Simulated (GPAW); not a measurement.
Consider AlHO2 (delta-AlOOH, Pmn2_1).

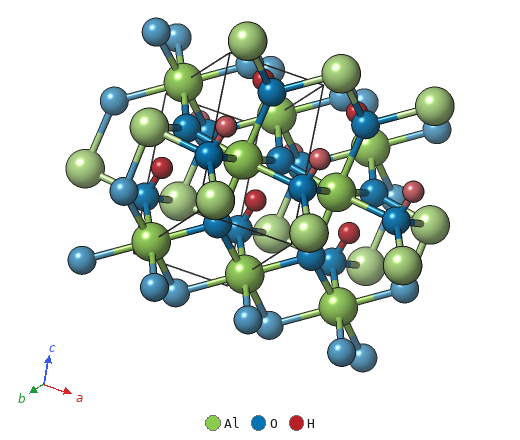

The structure (aluminium green, oxygen blue, hydrogen red). 2×1×1 cells are drawn. Some periodic images of atoms are drawn too.

```xyz
8
Lattice="2.8320 0.0000 0.0000 0.0000 4.2242 0.0000 0.0000 0.0000 4.7125" Properties=species:S:1:pos:R:3 pbc="T T T"
Al    1.4160    1.1612    2.3562
Al    0.0000    3.0629    0.0000
O     1.4160    4.2208    4.0197
O     0.0000    0.0034    1.6635
O     1.4160    2.1066    0.7351
O     0.0000    2.1176    3.0914
H     1.4160    0.8440    4.6342
H     0.0000    3.3802    2.2780
```

Absorber: atom 1, with 2 O at 1.86 Å, 1 O at 1.88 Å, 2 O at 1.96 Å and 1 O at 2.03 Å (distorted octahedral, site symmetry m). Method: GPAW, LDA, full core hole (charged cell), 32-atom cell with 6.3 Å between holes, 3×3×3 k points, dipole transitions, Gaussian full width 0.9 eV up to 4 eV, rising linearly to 3.5 eV at 25 eV.

Predict the near-edge structure at the Al K edge.

Main maxima up to 24 eV above the zero (height): 0.9 eV (0.23), 3.6 eV (4.37) and 6.7 eV (2.09). A K edge sees empty p states on the absorber. The total-energy difference plus the lowest empty eigenvalue puts the zero at 1567.49 eV. One term is added: -13.88 eV, since the hole is spin-paired here and a spin-polarised one costs that much less in the free atom (computed apart). The photon energy is then 1553.61 eV. The tabulated edge of the element is 1559 eV. The functional and the charged cell's background leave an error in such absolute values: in the free atom LDA prices this hole 7.2 eV below PBE (computed apart), and PBE is itself good to a few eV.

The Al K spectrum (energy from the lowest empty level; intensity scaled to a mean of 1 over the first 20 eV; polarised curves are means over the symmetry-equivalent atoms):

```
E (eV)  isotropic  ε ∥ x  ε ∥ y  ε ∥ z
  -2.0       0.00   0.00   0.00   0.00
  -0.5       0.00   0.00   0.01   0.00
   1.0       0.22   0.00   0.53   0.14
   2.5       0.73   0.23   0.95   1.01
   4.0       3.79   3.94   3.66   3.77
   5.5       1.58   1.89   1.22   1.61
   7.0       2.06   2.87   1.74   1.58
   8.5       1.37   1.75   1.34   1.02
  10.0       0.69   0.66   0.73   0.67
  11.5       0.38   0.47   0.23   0.44
  13.0       0.36   0.53   0.31   0.23
  14.5       0.47   0.50   0.50   0.41
  16.0       0.51   0.38   0.56   0.58
  17.5       0.50   0.33   0.54   0.62
  19.0       0.52   0.39   0.50   0.67
  20.5       0.52   0.51   0.42   0.64
  22.0       0.50   0.51   0.49   0.50
  23.5       0.50   0.50   0.59   0.42
  25.0       0.54   0.51   0.68   0.44
  26.5       0.56   0.49   0.70   0.50
  28.0       0.49   0.42   0.57   0.49
```

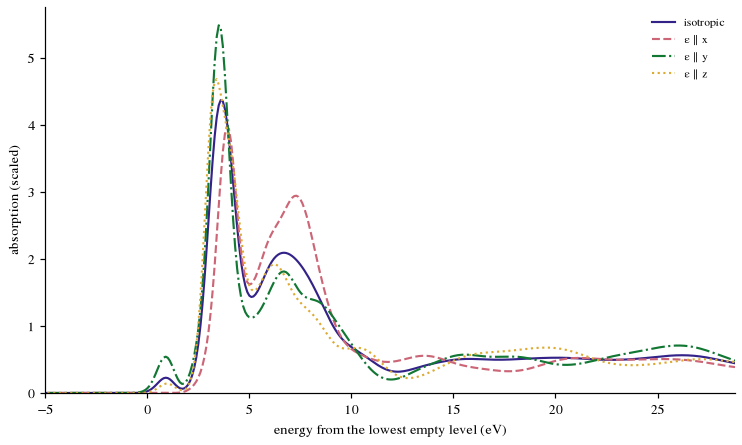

The Al K edge.

The holes are only 6.3 Å apart, so the shape is probably not converged with cell size; no larger cell was run here. The mesh is coarse (0.38 Å⁻¹ between points), so small maxima may be mesh ripples. The structure is a published determination, not relaxed.

Wall times of the underlying runs (GPAW, LDA, AlHO2, cutoff 500 eV), all on 4 MPI ranks of Arm Neoverse V2, shared host:

| run | atoms | k-mesh | spectrum's k-mesh | empty bands | core hole | wall time |
| --- | --- | --- | --- | --- | --- | --- |
| SCF | 8 | 9×6×5 | – | – | – | 12 s |
| core-level spectrum | 32 | 3×3×3 | 3×3×3 | 137 | FCH | 3.8 min |

[Banner, clock and machine lines of the logs are left out without a mark of their own.]

[Logs are printed without paths, hosts, clocks, repeated set-up lines and the standing remarks that a program may print on its own settings, such as how far it seeks lower states.]

[Hosts, paths, dates, database ids (printed as entryN), source tags and the programs' standing remarks are cut or masked in the printed files.]

[Lists of maxima count a maximum above −3 eV only where it reaches 4 % of the highest in the window and stands out from its surroundings by 2 % of it (1.5 % where it reaches 55 %); shoulders and weaker maxima are passed over, and of the rest the first, up to two pre-edge ones and the few strongest are named.]
